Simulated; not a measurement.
# F_i in BaSnF₆ by LDA and PBEsol

An F interstitial, placed in a void with 4 neighbours (F_i) in BaSnF₆ (R3̄), in a supercell of 64 atoms, run with LDA and with PBEsol, both on PBEsol geometries, the first with 1 × 1 × 1 k-points, the second with 2 × 2 × 2 k-points. Chemical potentials are those of the pure elements in each functional. For F this is the F-rich limit, where the defect costs the least; other conditions shift all charge states alike. Each panel has its own valence edge at zero. The table lists the levels that lie inside the gap in both.

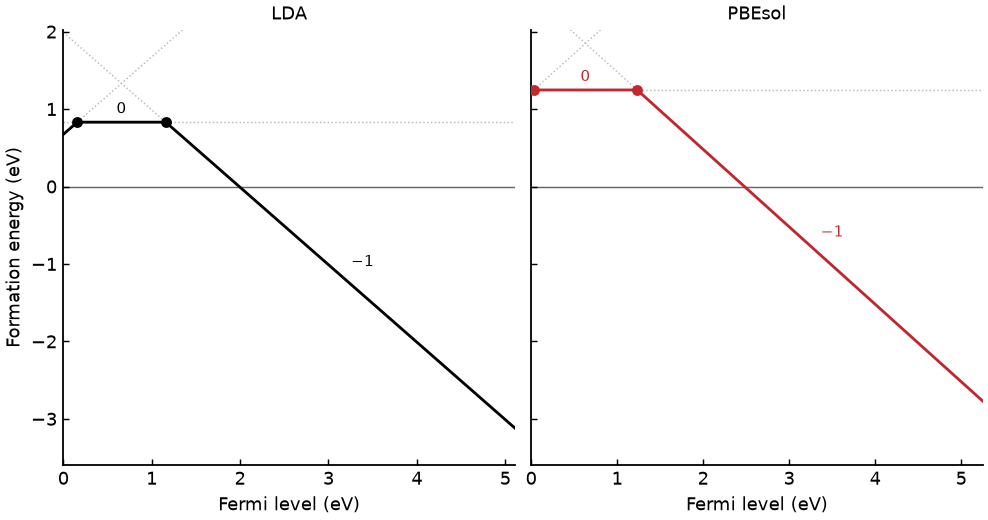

| level above the valence edge (eV) | LDA | PBEsol |
| --- | --- | --- |
| ε(+1/0) | 0.16 | 0.03 |
| ε(0/−1) | 1.16 | 1.23 |
| gap | 5.11 | 5.25 |

The gap opens from 5.11 eV in LDA to 5.25 eV in PBEsol. Through the gap the lowest state goes +1 → 0 → −1 in both. Of the levels inside both gaps, counted from each one's valence edge, ε(+1/0) moves the most, down by 0.13 eV. Under these conditions the neutral defect costs 0.83 eV in LDA and 1.25 eV in PBEsol. The k-points differ too, so differences of a tenth of an eV needn't come from the functional. Charge states from +1 to −1 were run. Only this site was run; in some charge states another one may be lower. Levels within about 0.2 eV of a band edge can't be told from shallow ones in a cell of 64 atoms. Where a line runs below zero the crystal would take up the defect until the Fermi level has moved. Dotted lines continue the other charge states. Whether BaSnF₆ takes this structure at room conditions isn't tested here.

Unless a measurement is named, the values are calculated.

Wall times in the study that this comes from, which may hold more runs than are used here, all on 4 threads of Arm Neoverse V1, shared host:

| run | level | formula | atoms | charge | k-mesh | cutoff | runs | wall time |
| --- | --- | --- | --- | --- | --- | --- | --- | --- |
| relaxation of atoms | PBEsol | Ba8Sn8F49 | 65 | -1 to +1 | 1×1×1 | 420 eV | 2 | 3.5 to 5.6 min each |
| relaxation of atoms | PBEsol, spin-polarised | Ba8Sn8F49 | 65 | 0 | 1×1×1 | 420 eV | 1 | 7.6 min |
| relaxation of atoms and bands | PBEsol | BaSnF6 | 8 | 0 | 2×2×2 | 420 eV | 1 | 5.7 s |
| SCF, from a saved state | PBEsol | Ba8Sn8F49 | 65 | -1 to +1 | 2×2×2 | 420 eV | 2 | 2.3 to 2.5 min each |
| SCF, from a saved state | PBEsol, spin-polarised | Ba8Sn8F49 | 65 | 0 | 2×2×2 | 420 eV | 2 | 5.8 to 8.1 min each |
| SCF and fields at the nuclei, from a saved state | PBEsol, spin-polarised | Ba8Sn8F49 | 65 | 0 | 2×2×2 | 420 eV | 1 | 4.6 min |
| SCF and bands | PBEsol | BaSnF6 | 8 | 0 | 4×4×4 | 420 eV | 1 | 5.8 s |
| place-levels (post-processing) | PBEsol | Ba8Sn8F49 | 65 | 0 | – | – | 1 | 0.34 s |
| SCF | LDA | Ba8Sn8F49 | 65 | -1 to +1 | 1×1×1 | 420 eV | 2 | 36 to 40 s each |
| SCF and fields at the nuclei | LDA, spin-polarised | Ba8Sn8F49 | 65 | 0 | 1×1×1 | 420 eV | 1 | 1.7 min |
| SCF and bands | LDA | BaSnF6 | 8 | 0 | 2×2×2 | 420 eV | 1 | 4.9 s |
| place-levels (post-processing) | LDA | Ba8Sn8F49 | 65 | 0 | – | – | 1 | 0.2 s |

Each time is that of one step. Some steps read the files of earlier runs, which need not all be listed here.
